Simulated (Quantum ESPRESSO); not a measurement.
# Mn2As: orders under biaxial strain, part 2 of 2

Wanted: the trend of the moments of Mn2As with biaxial strain.

Quantum ESPRESSO 7.5; PBE; plane waves with GBRV 1.5 PBE potentials, no spin-orbit coupling.

So far, absolute magnetization (μB): step 2 (biaxial 0.96, ferro ++++) 10.8; step 3 (biaxial 0.96, antiferro ++--) 11.2; step 5 (biaxial 1.04, ferro ++++) 12.9.

## Step 6: An input with a fault

As a test, an input with a fault in it is run.

Input file pw.in:

```
&CONTROL
  calculation = 'scf'
  prefix = 'pwscf'
  outdir = './tmp'
  pseudo_dir = './pseudo'
  disk_io = 'nowf'
  tprnfor = .true.
  tstress = .true.
/
&SYSTEM
  ibrav = 0
  nat = 6
  ntyp = 2
  ecutwfc = 40
  ecutrho = 280
  nbnd = 53
  occupations = 'smearing'
  smearing = 'fd'
  degauss = 0.5
  nspin = 2
  starting_magnetization(1) = 0.2333
  starting_magnetization(2) = 0
/
&ELECTRONS
  conv_thr = 1.2d-08
  electron_maxstep = 60
  mixing_beta = 0.3
/
ATOMIC_SPECIES
Mn     54.9380 mn_pbe_v1.5.uspp.F.UPF
As     74.9216 as_pbe_v1.uspp.F.UPF
CELL_PARAMETERS angstrom
   3.7690000000    0.0000000000    0.0000000000
   0.0000000000    3.7690000000    0.0000000000
   0.0000000000    0.0000000000    6.2780000000
ATOMIC_POSITIONS crystal
Mn      0.0000000000    0.0000000000    0.0000000000
Mn      0.5000000000    0.5000000000    0.0000000000
Mn      0.5000000000    0.0000000000    0.6700000000
Mn      0.0000000000    0.5000000000    0.3300000000
As      0.5000000000    0.0000000000    0.2650000000
As      0.0000000000    0.5000000000    0.7350000000
K_POINTS automatic
8 8 8 0 0 0
```

Command:

```sh
> OMP_NUM_THREADS=1 mpirun -n 4 pw.x -nk 4 -in pw.in > pw.out
```

Output:

```text
[banner, memory and clock lines left out]
Program PWSCF v.7.5 starts

     Message from routine setup:
     using ibrav=0 with symmetry is DISCOURAGED, use correct ibrav instead

     bravais-lattice index     =            0
     lattice parameter (alat)  =       7.1224  a.u.
     unit-cell volume          =     601.8249 (a.u.)^3
     number of atoms/cell      =            6
     number of atomic types    =            2
     number of electrons       =        70.00
     number of Kohn-Sham states=           53
     kinetic-energy cutoff     =      40.0000  Ry
     charge density cutoff     =     280.0000  Ry
     scf convergence threshold =      1.2E-08
     mixing beta               =       0.3000
     number of iterations used =            8  plain     mixing
     Exchange-correlation= SLA  PW   PBE  PBE
                           (   1   4   3   4   0   0   0)

     [... lines left out ...]
     PseudoPot. # 1 for Mn read from file:
     mn_pbe_v1.5.uspp.F.UPF
     Pseudo is Ultrasoft + core correction, Zval = 15.0

     PseudoPot. # 2 for As read from file:
     as_pbe_v1.uspp.F.UPF
     Pseudo is Ultrasoft + core correction, Zval =  5.0

     atomic species   valence    mass     pseudopotential
     Mn               15.00    54.93800     Mn( 1.00)
     As                5.00    74.92160     As( 1.00)

     Starting magnetic structure
     atomic species   magnetization
     Mn              0.233
     As              0.000

     16 Sym. Ops., with inversion, found ( 8 have fractional translation)

   Cartesian axes

     site n.     atom                  positions (alat units)
         1        Mn     tau(   1) = (   0.0000000   0.0000000   0.0000000  )
         2        Mn     tau(   2) = (   0.5000000   0.5000000   0.0000000  )
         3        Mn     tau(   3) = (   0.5000000   0.0000000   1.1160149  )
         4        Mn     tau(   4) = (   0.0000000   0.5000000   0.5496790  )
         5        As     tau(   5) = (   0.5000000   0.0000000   0.4414089  )
         6        As     tau(   6) = (   0.0000000   0.5000000   1.2242850  )

     number of k points=    75  Fermi-Dirac smearing, width (Ry)=  0.5000

     Dense  grid:    47547 G-vectors     FFT dimensions: (  40,  40,  64)

     Smooth grid:    20535 G-vectors     FFT dimensions: (  30,  30,  48)

     Check: negative core charge=   -0.000039
     Generating pointlists ...
     new r_m :   0.2751 (alat units)  1.9595 (a.u.) for type    1
     new r_m :   0.2751 (alat units)  1.9595 (a.u.) for type    2

     Initial potential from superposition of free atoms

     starting charge      67.9992, renormalised to      70.0000
     Starting wfcs are   60 randomized atomic wfcs

     Self-consistent Calculation

     iteration #  1     ecut=    40.00 Ry     beta= 0.30
     Davidson diagonalization with overlap
     ethr =  1.00E-02,  avg # of iterations =  3.1

     total energy              =    -942.34240795 Ry
     estimated scf accuracy    <       3.50819008 Ry

     total magnetization       =     2.32 Bohr mag/cell
     absolute magnetization    =     2.42 Bohr mag/cell

     [... further iterations left out ...]

     iteration # 18     ecut=    40.00 Ry     beta= 0.30
     Davidson diagonalization with overlap
     ethr =  2.78E-11,  avg # of iterations =  5.2

     Magnetic moment per site  (integrated on atomic sphere of radius R)
     atom   1 (R=0.275)  charge= 13.3895  magn= -0.0000
     atom   2 (R=0.275)  charge= 13.3895  magn= -0.0000
     atom   3 (R=0.275)  charge= 13.2121  magn=  0.0000
     atom   4 (R=0.275)  charge= 13.2121  magn=  0.0000
     atom   5 (R=0.275)  charge=  2.8962  magn= -0.0000
     atom   6 (R=0.275)  charge=  2.8962  magn= -0.0000

     End of self-consistent calculation

     Number of k-points >= 100: set verbosity='high' to print the bands.

     the Fermi energy is    14.2704 ev

!    total energy              =    -943.28881753 Ry
     estimated scf accuracy    <          3.8E-09 Ry
     smearing contrib. (-TS)   =     -23.68787724 Ry
     internal energy E=F+TS    =    -919.60094030 Ry

     The total energy is F=E-TS. E is the sum of the following terms:
     one-electron contribution =    -500.96034980 Ry
     hartree contribution      =     285.15719604 Ry
     xc contribution           =    -169.47937000 Ry
     ewald contribution        =    -534.31841654 Ry

     total magnetization       =     0.00 Bohr mag/cell
     absolute magnetization    =     0.00 Bohr mag/cell

     convergence has been achieved in  18 iterations

     Forces acting on atoms (cartesian axes, Ry/au):

     atom    1 type  1   force =     0.00000000    0.00000000    0.00000000
     atom    2 type  1   force =     0.00000000    0.00000000   -0.00000000
     atom    3 type  1   force =     0.00000000    0.00000000   -0.04305109
     atom    4 type  1   force =     0.00000000    0.00000000    0.04305109
     atom    5 type  2   force =     0.00000000    0.00000000    0.14096821
     atom    6 type  2   force =     0.00000000    0.00000000   -0.14096821

     Total force =     0.208449     Total SCF correction =     0.000072

     Computing stress (Cartesian axis) and pressure

          total   stress  (Ry/bohr**3)                   (kbar)     P=     1159.75
   0.00778183   0.00000000   0.00000000         1144.75        0.00        0.00
   0.00000000   0.00778183   0.00000000            0.00     1144.75        0.00
   0.00000000   0.00000000   0.00808785            0.00        0.00     1189.76
```

It took 2.9 min on 4 MPI ranks of Arm Neoverse V1, shared host; peak memory 0.77 GiB; 12 min of CPU time.

The run converged, but its input is faulty, so its numbers are not to be trusted.

The fault in the input: a smearing width of 0.5 Ry, which is 6.8 eV.

The two runs compared:

| quantity | this run | same start on sound input | difference |
| --- | --- | --- | --- |
| largest moment (μB) | 0 | 3.2436 | -3.24 |
| magnetization (μB) | 0 | 10.561 | -10.6 |
| absolute magnetization (μB) | 0 | 11.345 | -11.3 |

The two runs differ clearly in the largest moment: 0 μB against 3.24 μB.

## Step 7: All points

The runs not shown differ from these in the moved quantity alone.

Ferrimagnetic means that a moment over 0.15 μB on a transition or rare-earth metal, induced ones included, opposes the net moment. States, by row:

```
biaxial     ferro ++++  antiferro ++--  no spin polarisation
   0.96  ferromagnetic   ferrimagnetic          non-magnetic
   0.98  ferromagnetic   ferrimagnetic          non-magnetic
      1  ferromagnetic   ferrimagnetic          non-magnetic
   1.02  ferromagnetic   ferrimagnetic          non-magnetic
   1.04  ferromagnetic   ferrimagnetic          non-magnetic
```

Largest site moment against biaxial:

```csv
biaxial (factor),ferro ++++ (μB),antiferro ++-- (μB)
0.9600,3.05,3.22
0.9800,3.14,3.36
1.0000,3.24,3.46
1.0200,3.39,3.56
1.0400,3.57,3.66
```

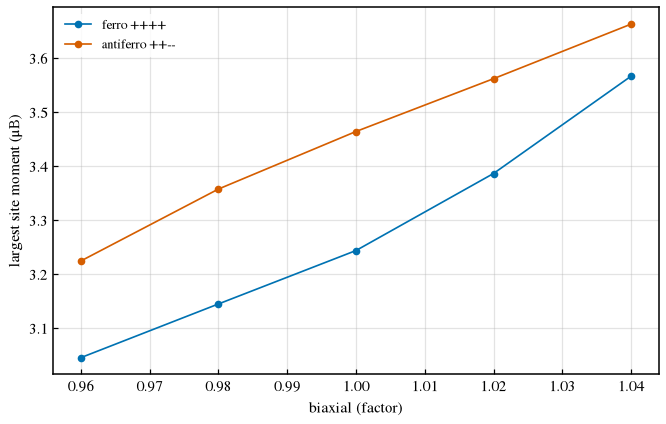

Largest site moment, plotted against biaxial.

Table of energy less that of the parallel start by biaxial; values in meV a seeded atom:

```
biaxial (factor)  antiferro ++--  no spin polarisation
          0.9600           -72.4                   357
          0.9800           -85.6                   434
          1.0000            -102                   508
          1.0200            -119                   584
          1.0400            -133                   669
```

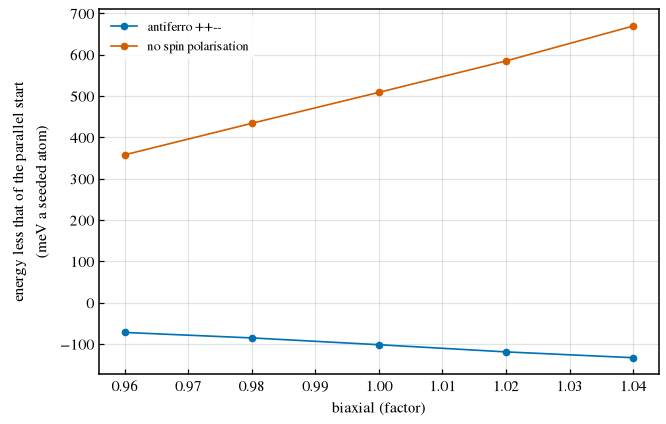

Energy less that of the parallel start, plotted against biaxial.

The energy over the lowest by biaxial; values in meV an atom:

```
biaxial (factor)  ferro ++++  antiferro ++--  no spin polarisation
          0.9600        58.0            9.69                   296
          0.9800        57.1               0                   346
          1.0000        78.3            10.2                   417
          1.0200         116            36.3                   506
          1.0400         161            72.3                   607
```

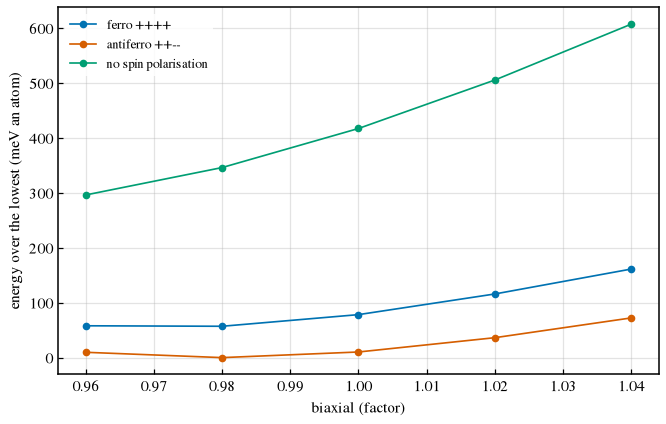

Energy over the lowest against biaxial.

## Step 8: What came out

* moment, parallel start: 3.05 to 3.57 μB
* states met from these starts: ferrimagnetic and ferromagnetic

**Reading.** The moment of the parallel start goes from 3.05 μB at 0.96 to 3.57 μB at 1.04. The net moment of the cell goes from 10.1 to 12.2 μB. The radius of the spheres follows the nearest distance, so part of the change of the site moments is the spheres'. The largest moment of the start antiferro ++-- lies between 3.22 and 3.66 μB. The start antiferro ++-- lies under the parallel one at every finished point, by 72.4 to 133 meV a seeded atom.

[Logs and program files are shortened in this print: banners, set-up blocks, solver, clock and traceback lines can be left out without a mark of their own.]

[Logs are printed without paths, hosts, clocks, repeated set-up lines and the standing remarks that a program may print on its own settings, such as how far it seeks lower states.]

[Hosts, paths, dates, database ids (printed as entryN), source tags and the programs' standing remarks are cut or masked in the printed files.]

[Where a cell is said to come from a database of computed structures, the database is the Materials Project.]
